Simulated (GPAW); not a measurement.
# The Rh L₃ absorption edge of TiRh

TiRh, tetragonal, space group P4/mmm (No. 123), with a = 2.988 Å and c = 3.350 Å. Nearest to the absorbing atom are eight Ti at 2.70 Å and six Rh at 2.99 to 3.35 Å. GPAW gave the spectrum, with LDA and dipole transitions into the empty bands. One of the 16 atoms of the repeated cell carries a core hole, and the excited electron sits in the lowest empty state. The lines are broadened by a Gaussian of 2.13 eV full width that widens to 3.5 eV at 25 eV.

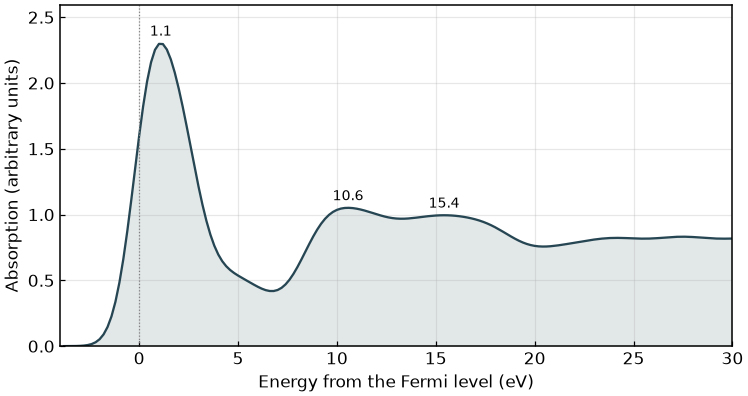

An L₃ edge shows transitions from the 2p level into empty d and, weakly, s states on the absorbing atom. The curve peaks 1.1 eV above the Fermi level; further maxima stand at 10.6 eV and 15.4 eV (46 % and 43 % of its height). The L₂ edge, which follows at higher energy, isn't included. With holes 6.7 Å apart the shape may not be converged with the size of the cell.

Values given without a source come from calculations.

What the underlying runs cost (GPAW, LDA, TiRh, cutoff 430 eV), all on 4 MPI ranks of Arm Neoverse V2, shared host:

| run | atoms | k-mesh | spectrum's k-mesh | empty bands | core hole | wall time |
| --- | --- | --- | --- | --- | --- | --- |
| SCF | 2 | 8×8×7 | – | – | – | 8.7 s |
| core-level spectrum | 16 | 5×5×5 | 5×5×5 | 225 | XCH | 9.1 min |
